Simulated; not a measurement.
Single-point calculation, with input and output: Ti

- system: Ti (I4/mmm, 1 atom in the cell)
- method: DFT PBE, scalar-relativistic, plane waves, PAW, no spin polarisation

The structure derives from an entry of the Crystallography Open Database. It belongs to a series of runs on one base structure; here: strain +0.080 along x and y, -0.040 along z, atoms carried along. Figures and captions count atoms from 1; the log counts them from 0 in places.

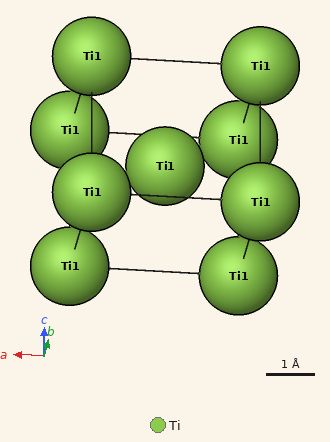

*The structure as given in the input (spheres-only view of the cell 2 times as large as that of the calculation, set on its symmetry axes, seen at an oblique angle; atoms are numbered from 1 in the order of the input).*

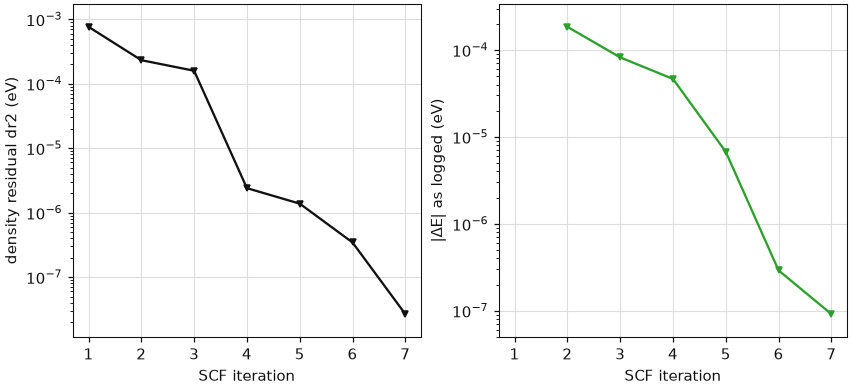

*Convergence of the self-consistent field: density residual dr2 and size of the energy change against the SCF iteration.*

The residual falls at every step.

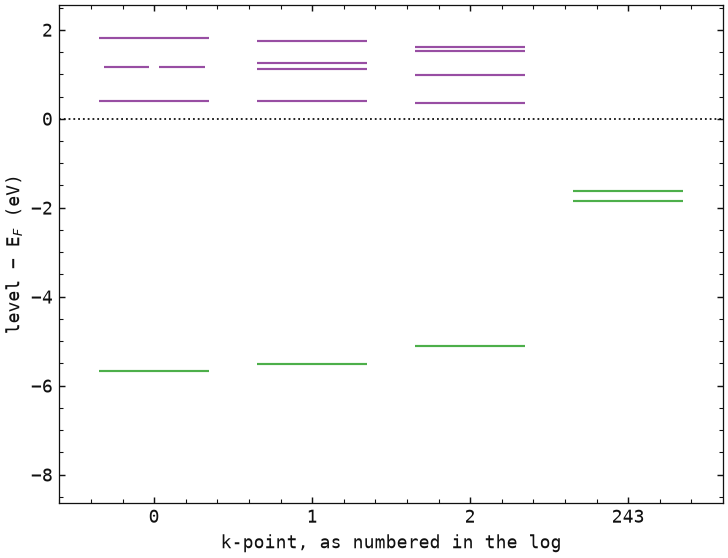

*Kohn–Sham levels near the Fermi level (dotted) at the few k-points that the log prints; levels within 0.02 eV of each other stand side by side.*

The system is metallic on the full mesh.

The input that produced these results follows, with the program's output.

**Input file**
```yaml
crystal:
  lattice:
    - [-1.77228, 1.77228, 1.57536]
    - [1.77228, -1.77228, 1.57536]
    - [1.77228, 1.77228, -1.57536]
  atoms:
    - { symbol: Ti, position: [0.0, 0.0, 0.0] }
basis:
  ecutwfc: 420
kpoints:
  mp_grid: { grid: [14, 14, 14] }
hamiltonian:
  xc: pbe
scf:
  occupations: { method: gaussian, width: 0.15 }
output:
  forces: true
  stress: true
  eigenvalues: true
```

Command:
```bash
dft run input.yaml --threads 1 --pin off --max-ram 2560MiB --backend cpu --events-out ev --progress --plain --runs-dir out
```

**Output**
```
Engine: dft, x86_64-unknown-linux-gnu
Pseudopotentials: kind: paw
Pseudopotential: Ti, paw, valence charge 12, recommended cutoff 420 eV (normal), Ti.paw
Functional definition: PBE
  parameter kappa = 0.804
  parameter beta = 0.06672455060314922
  exchange = pbe_x(kappa = kappa, mu = beta*pi^2/3)
  correlation = pbe_c(beta = beta)
Crystal: 1 atoms, lattice volume = 19.793 Å³
Basis set: ecut = 420 eV, 365 PW (Γ), exchange–correlation on 40×40×40 points (8 copies of the dense FFT grid, shifted against one another)
Bands: 10, of which v1, the nominal top of the filled ones, is band 6 counted from 1 (5 counted from 0)
Symmetry: 16 space group operations
Space group: I4/mmm (ITA 139), of the structure as read, at distance tolerance 2.7e-5 Å
k-points: 244 of 2744
Non-local potential: Ti, projectors of the file, l = 0: 3, l = 1: 2, l = 2: 3, l = 3: 1
PAW form: soft (Blöchl's): semilocal exchange-correlation on the pseudo side does not see the compensation charge
PAW one-centre angular grid: Ti, 590 points (default); XC on 64 Gauss nodes
Initial density: superposition of atomic densities (neutral atoms: chi_scale 0, normalization atom), corrected by the library's trained network
Initial wavefunctions: pseudopotential atomic-orbital guess
Functional: x = pbe(κ = 0.804, μ = 0.2195149727645171), c = pbe(β = 0.06672455060314922)
SCF iter   1: F=—  HF=-2499.481445 eV  |F-HF|=—  |Δ(HF+E_count)|=         —  Δρ=2.59e-3  dr2=7.64e-4  ethr=1.77e-3  ⟨swp⟩=4.4  Hψ=12886  notcnv=0
preconditioner: auto → none  [metal: Δε(μ)=0.012 eV  Ē_g=3.607 eV  σ=0.150 eV  W_gap=0.05  n_scr=4 (ndim 8)  ℏωp=16.7 eV  f_vac=0.000  D(μ)=2.60/eV (n_scr^D=42)  sad-step TF]
SCF iter   2: F=—  HF=-2499.481260 eV  |F-HF|=—  |Δ(HF+E_count)|=   1.85e-4  Δρ=1.49e-3  dr2=2.32e-4  ethr=6.36e-6  ⟨swp⟩=1.0  Hψ=4394  notcnv=0
SCF iter   3: F=—  HF=-2499.481342 eV  |F-HF|=—  |Δ(HF+E_count)|=   8.23e-5  Δρ=8.86e-4  dr2=1.59e-4  ethr=1.93e-6  ⟨swp⟩=2.8  Hψ=3932  notcnv=0
SCF iter   4: F=—  HF=-2499.481296 eV  |F-HF|=—  |Δ(HF+E_count)|=   4.65e-5  Δρ=1.13e-4  dr2=2.40e-6  ethr=1.32e-6  ⟨swp⟩=2.3  Hψ=3354  notcnv=0
SCF iter   5: F=—  HF=-2499.481303 eV  |F-HF|=—  |Δ(HF+E_count)|=   6.74e-6  Δρ=7.80e-5  dr2=1.38e-6  ethr=2.00e-8  ⟨swp⟩=2.2  Hψ=3712  notcnv=0
SCF iter   6: F=—  HF=-2499.481302 eV  |F-HF|=—  |Δ(HF+E_count)|=   2.91e-7  Δρ=3.88e-5  dr2=3.45e-7  ethr=1.15e-8  ⟨swp⟩=1.5  Hψ=2642  notcnv=0
SCF iter   7: F=-2499.481302 eV  HF=-2499.481302 eV  |F-HF|=2.22e-8  |Δ(HF+E_count)|=   9.14e-8  Δρ=1.09e-5  dr2=2.67e-8  ethr=8.33e-10  ⟨swp⟩=4.8  Hψ=10345  notcnv=0
SCF 1 converged in 7 iterations: F = -2499.481302 eV  dr2 = 2.67e-8
  greatest PAW one-centre occupation: 0.999 electrons in one spin orbital (limit 2), on the Ti atom at site 0 (counted from 0), in its partial waves of l = 0
SCF converged after 7 iterations
Free energy (F): -2499.481302 eV
Harris-Foulkes:  -2499.481302 eV  (|F-HF|=2.22e-8)
Internal energy: -2499.452094 eV  (E = F + TS)
E sigma→0 (E₀):  -2499.466698 eV
Entropy (-TS):   -0.029209 eV (-29.209 meV/atom)
Fermi energy:    11.231330 eV
--- Per-component energies (eV) ---
  E_band       = -181.730530
  E_kinetic    = 269.478054
  E_local      = -885.186824  (includes V_loc(G=0)·N_el)
  E_nonlocal   = 8.231012
  E_hartree    = 358.289358
  E_xc         = -96.333372
  E_vxc        = -120.401365  (∫ρ·V_xc dr)
  E_paw        = -1047.318212  (= ΣΔE_a)
  E_vpaw       = -170.436406  (= ΣTr[D̂ρ^β])
  E_aug_tail   = 0.000115  (compensation charges beyond the density's cutoff)
  E_ewald      = -1106.612224
  E_smearing   = -0.029209  (= −TS)
  E_closure    = 0.000000  (closes the sum)
  Σ components = -2499.481302   (vs F -2499.481302, Δ=0.00e0)
--- Forces (eV/Å), atoms counted from 1 ---
  atom   1  Ti    -0.00000000     0.00000000     0.00000000
  max |Σ_I F_I| component: 4.93e-32 eV/Å
--- Stress (GPa, compression-positive) ---
      -10.989275       0.000000       0.000000
        0.000000     -10.989275       0.000000
        0.000000       0.000000     -11.998704
  P = ⅓ Tr σ = -11.3258 GPa (-113.258 kbar)
--- Band table (eV; the first three rows and the last of 244) ---
  k-point 0: bands = ["-45.5584", "-21.5471", "-21.5471", "-21.5436", "5.5711", "11.6193", "12.3894", "12.3894", "13.0465", "13.9192"]
  k-point 1: bands = ["-45.5549", "-21.5693", "-21.5491", "-21.5461", "5.7140", "11.6208", "12.3439", "12.4843", "12.9782", "13.8982"]
  k-point 2: bands = ["-45.5453", "-21.6313", "-21.5647", "-21.5436", "6.1294", "11.5939", "12.2190", "12.7588", "12.8373", "13.8428"]
  k-point 243: bands = ["-45.4308", "-21.8785", "-21.8785", "-21.7791", "9.3905", "9.6012", "14.4824", "14.4824", "14.6409", "17.5900"]
```

**Results in brief**

| quantity | value |
| --- | --- |
| outcome | converged |
| space group (tolerance 0.01 Å) | I4/mmm (139) |
| electrons treated | 12 |
| free energy | −2499.4813 eV |
| Fermi energy | 11.231 eV |
| gap on the k-point mesh | none (metallic) |
| pressure | −11.33 GPa |
| largest force (length of the vector) | under 0.001 eV/Å |
| hardware | 1 thread of Intel Xeon @ 2.70GHz, 189 GiB of memory available, shared host |
| wall time | 2.4 s |
| peak memory | 0.35 GiB |

**Notes**

The cell is under a tension of 11.3 GPa at this level, so it is not at its equilibrium volume.
